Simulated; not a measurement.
# Which axis? Three views of La₂O₃

La₂O₃, hexagonal, space group P6/mmm (No. 191), with a = 6.303 Å and c = 3.252 Å. The picture shows the structure after relaxing cell and atoms with PBEsol.

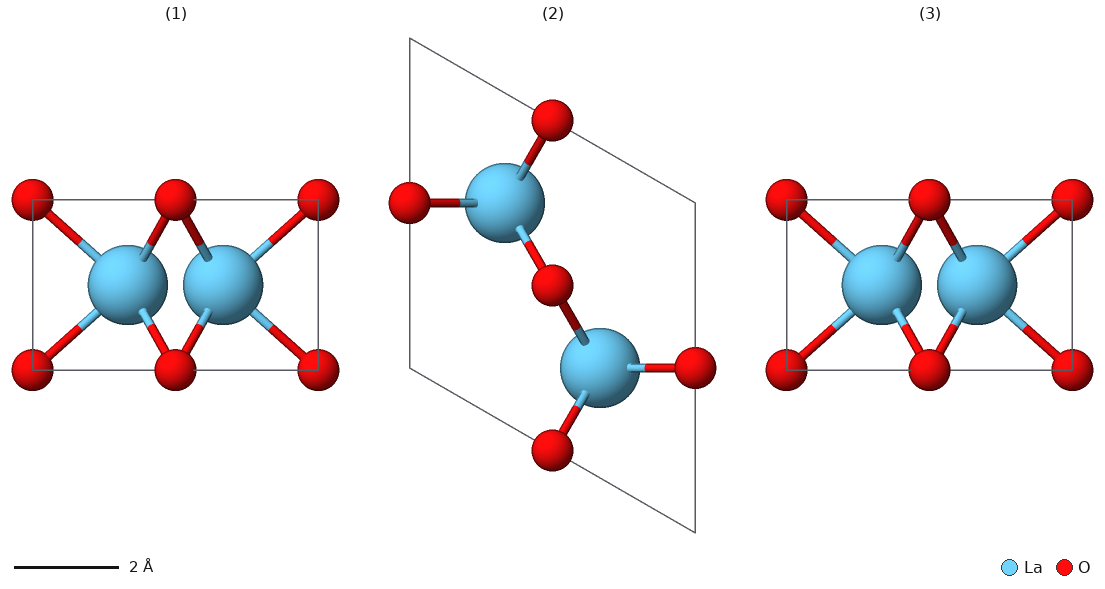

## Questions

1. Which panel looks down c?

## Answers

1. Panel (2). Down c the outline of a hexagonal cell is a rhombus with angles of 60° and 120°, 6.30 Å on a side. The other two show rectangles of 5.46 by 3.25 Å, since a and b make an angle of 120° and so one of them is seen foreshortened.

Atoms that lie behind one another merge in such a view: the 12 balls drawn show at 8 places down a, 8 places down b and 7 places down c.

The structure is taken as given: this run doesn't tell whether it is the form that the compound takes at room conditions.

Measured cost: 30 s on 4 threads of Arm Neoverse V2, shared host (cell relaxation, PBEsol, La2O3, 5 atoms, k-mesh 6×6×8, cutoff 600 eV).
